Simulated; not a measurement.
# Settings and their price: glassy B2O3 (215 atoms)

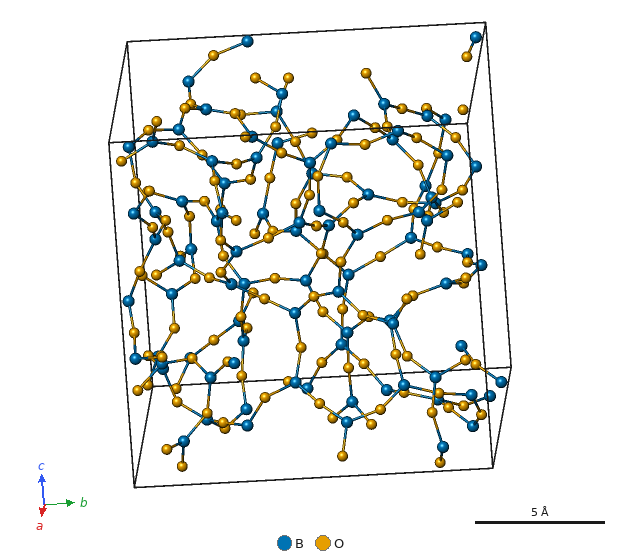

The cell (boron blue, oxygen orange). Bonds to atoms that aren't drawn are left out. Some periodic images of atoms are drawn too.

Density of this cell: 1.80 g/cm³. The cell holds 215 atoms: 86 B and 129 O. Its edges and angles: a = 14.030 Å, b = 14.030 Å, c = 14.030 Å, α = 90.0°, β = 90.0°, γ = 90.0°. 215 atoms (86 B, 129 O) placed at random at 1.8 g/cm³, melted at 3000 K for 20 ps at fixed volume with the Buckingham and Coulomb pair potential of Guillot and Sator (Geochim. Cosmochim. Acta 71, 1249 (2007)) with the boron terms of Wang et al. (J. Non-Cryst. Solids 498, 294 (2018)). Quenched from 3000 K to 300 K at 20 K/ps and fixed volume, held 5 ps. The starting density is a measured one.

Geometry: as built.

Reference run: Kohn-Sham DFT, PBE, PAW (set soft_2), plane waves, cutoff 420 eV, Γ point, gaussian smearing of 0.05 eV.

- r.m.s. force component: 0.8914 eV/Å
- pressure: -9.408 GPa
- gap (highest filled to lowest empty level): 4.53 eV
- SCF cycles: 9
- time: 19 s on 8 threads of AMD EPYC 9R45, shared host

Variants, in no order:
A. cutoff 350 eV
B. dispersion D4
C. cutoff 250 eV
D. functional revPBE
E. functional r2SCAN (500 eV)

**Question.** Rank the variants by how far their forces lie from the reference's, least first.

A, B, D, E, C.

| variant | Δ force, r.m.s. (meV/Å) | share of r.m.s. force (%) |
| --- | --- | --- |
| A. cutoff 350 eV | 6.05 | 0.678 |
| B. dispersion D4 | 10.1 | 1.13 |
| D. functional revPBE | 43.8 | 4.91 |
| E. functional r2SCAN (500 eV) | 74.5 | 8.36 |
| C. cutoff 250 eV | 171 | 19.2 |

[Hosts, paths, dates, database ids (printed as entryN), source tags and the programs' standing remarks are cut or masked in the printed files.]
